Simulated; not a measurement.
# MnSe in F-43m, not its usual structure: exchange against the Hubbard U, a fit and a prediction

How does one exchange coupling of MnSe in F-43m, not its usual structure follow the Hubbard U? One row of the series is withheld as a test of the fit.

Program: an electronic-structure code. Level of theory: PBEsol with U = 4 eV on Mn d; plane-wave spin-polarised DFT, collinear, default PAW files, exchange couplings from one run's states. Results are calculated unless marked as measured.

The database entry behind the starting cell is an old determination (1938), so it need not match the best structure at ambient conditions.

## 1. Starting point

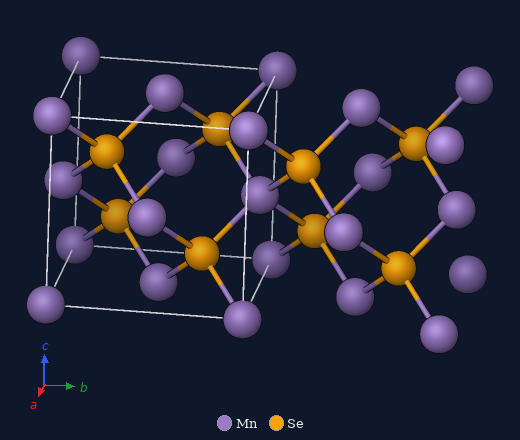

The cell as given, slightly off an axis (manganese light purple, selenium orange). 1×2×1 cells are drawn. This picture shows the conventional cell, with its axes. Bonds to atoms that aren't drawn are left out. Some periodic images of atoms are drawn too.

## 2. The reference run

Contents of input.yaml:

```yaml
crystal:
  lattice:
    - [0.0, 2.91, 2.91]
    - [5.82, 0.0, 5.82]
    - [5.82, 2.91, 2.91]
  atoms:
    - { symbol: Mn, position: [0.0, 0.0, 0.0], spin: 4.3 }
    - { symbol: Mn, position: [0.0, 0.5, 0.0], spin: -4.3 }
    - { symbol: Se, position: [0.25, 0.0, 0.25] }
    - { symbol: Se, position: [0.25, 0.5, 0.25] }
magnetization:
  spin_polarized: true
kpoints:
  mp_grid: { grid: [8, 4, 8] }
  band_path:
    path:
      - [0.0, 0.0, 0.0]
      - [0.5, 0.5, 0.5]
      - [0.5, 0.0, 0.5]
      - [0.0, 0.0, 0.0]
      - [0.0, 0.5, 0.5]
      - [0.5, 1.0, 1.0]
      - [0.5, 0.5, 1.0]
    npoints: 11
hamiltonian:
  xc: pbesol
  hubbard:
    sites: [{ species: Mn, l: d, u_eff: 4.0, starting_ns: occupation_matrices }]
    projectors: ortho-atomic
scf:
  occupations: { method: fermi_dirac, width: 0.05 }
  lower_state_search: "off"
output:
  write_bands: true
  eigenstates:
    nscf_kmesh: { grid: [8, 4, 8] }
    top_band: c46
    exchange_couplings: { magnetic: [{ species: Mn }] }
checkpoint:
  read: ground.run
```

On the command line:

```bash
$ dft run input.yaml --threads 4 --pin off --max-ram 8192MiB --backend cpu --events-out ev --progress --plain --runs-dir out
```

Numbers of over 12 decimals in the logs are rounded to 6 here.

Output:

```text
[...]
k-point 0 ↑: bands = [... 27 lower, 5.1627, 6.6230, 6.9220, 6.9220, 9.1288, 10.0936, 10.2251, 10.6751, ... 8 higher]
  k-point 1 ↑: bands = [... 27 lower, 5.2713, 6.1609, 6.6821, 6.8841, 9.7242, 10.2934, 10.4278, 10.6698, ... 8 higher]
  k-point 2 ↑: bands = [... 27 lower, 5.5307, 5.5445, 6.5315, 6.8082, 10.2946, 10.4420, 10.6668, 10.8653, ... 8 higher]
  k-point 38 ↓: bands = [... 27 lower, 4.5560, 4.9167, 4.9167, 5.1666, 10.0001, 10.0001, 10.4396, 10.7349, ... 8 higher]
Occupation matrices written to <dir>
[key lines of the parts left out:]
SCF converged after 12 iterations
Magnetization: 0.0000 μB (31.0000 up, 31.0000 down)
Free energy (F): -18585.237153 eV
Fermi energy:    8.085822 eV
```

It took 2.5 min on 4 threads of Intel Xeon at 2.70GHz, shared host; peak memory 2.1 GiB.

The state is antiferromagnetic, the couplings are taken by the formula for constrained moments, and E = −Σ J_ij e_i·e_j over ordered pairs of unit vectors. The series follows the Mn–Mn pairs at 4.12 Å that are the strongest in this run (other pairs at that distance have -4.26 to -4.26 meV and are not followed). The other runs read the same saved state with another U_eff and converge it again.

## 3. The series

| U (eV) | J (meV) | mean-field temperature (K) | largest moment (μB) | cheapest rotation on the mesh | gap |
| --- | --- | --- | --- | --- | --- |
| 0 | -14.56 | 464 | 4.02 | negative | open |
| 2.4 | ? | ? | ? | ? | ? |
| 4 | -4.452 | 139 | 4.34 | negative | open |
| 5.6 | -2.623 | 80.9 | 4.41 | negative | open |

The cheapest rotation is the lowest energy of a small turn of the moments; a negative one marks a state that is not the lowest by its couplings. Wanted: J at U = 2.4 eV.

## 4. The fit

As a first guess: antiferromagnetic exchange by virtual hops, direct or through an anion, goes as t²/(U + Δ) in its simplest form, with a hopping t and an offset Δ that U does not change. Then 1/|J| is a straight line in U: 1/|J| = a + b U.

| x = U | y = 1/\|J\| | x − x̄ | y − ȳ | fit |
| --- | --- | --- | --- | --- |
| 0 | 0.06868 | -3.20 | -0.156 | 0.05660 |
| 4 | 0.2246 | 0.800 | -2.3e-4 | 0.2669 |
| 5.6 | 0.3812 | 2.4 | 0.156 | 0.3510 |

With x̄ = 3.200 and ȳ = 0.2248, least squares gives b = Σ(x − x̄)(y − ȳ)/Σ(x − x̄)² = 0.05258 and a = ȳ − b x̄ = 0.05660. At x = 2.4 the line gives y = 0.1828, so J = -5.47 meV.

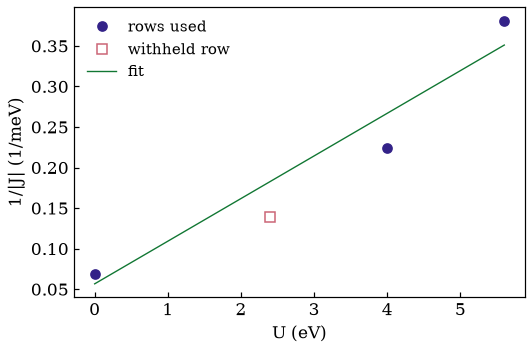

The straight-line fit, with the withheld run beside it.

## 5. Outcome

```json
{
 "J predicted by the fit": "-5.47 meV",
 "J of the withheld run": "-7.22 meV",
 "mean-field temperature of the withheld run": "227 K",
 "largest moment of the withheld run": "4.25 μB",
 "its cheapest rotation and gap": "negative, open"
}
```

The fit predicts -5.47 meV, and the withheld run gave -7.22 meV: a miss of 24 %. The line holds the rows used within 22 % of J, so this law does not describe the series. No offset Δ is read from this fit. In 4 of the 4 runs the program gave no Tyablikov temperature (state not lowest). In every row the state is not the lowest by its own couplings, so another order may lie lower. Where the cheapest rotation is negative the state is not the lowest by its own couplings, or nearly so, and the mean-field temperature can be that of another order; the fit is made on J alone.

Caveats: Leaving out the upper third of the empty bands moves the rigid couplings by up to 5.2 % in these runs, a measure of how firm the rows are. Temperatures are mean-field values for classical spins, which lie above the model's own transition. Against total energies, these couplings put the other orders at 15 meV («antiferro q=(0,0,1/2) +−», self-consistent 18) and 67 meV («ferro +», self-consistent 77) a magnetic atom above «antiferro q=(0,1/2,1/2) +−» (free energies at a smearing of 0.05 eV; pairs out to 10.9 Å, the last 1 Å of which moves the sums by up to 0.0094 meV; q in fractions of the reciprocal vectors of the smallest cell). The cell is a database entry; whether it is the phase that this substance takes at low temperature was not checked, so the results belong to this structure alone. The program's own search for lower states was off in the run that this rests on.

[Logs and program files are shortened in this print: banners, set-up blocks, solver, clock and traceback lines can be left out without a mark of their own.]

[Logs are printed without paths, hosts, clocks, repeated set-up lines and the standing remarks that a program may print on its own settings, such as how far it seeks lower states.]

[Hosts, paths, dates, database ids (printed as entryN), source tags and the programs' standing remarks are cut or masked in the printed files.]

[Where a cell is said to come from a database of computed structures, the database is the Materials Project.]
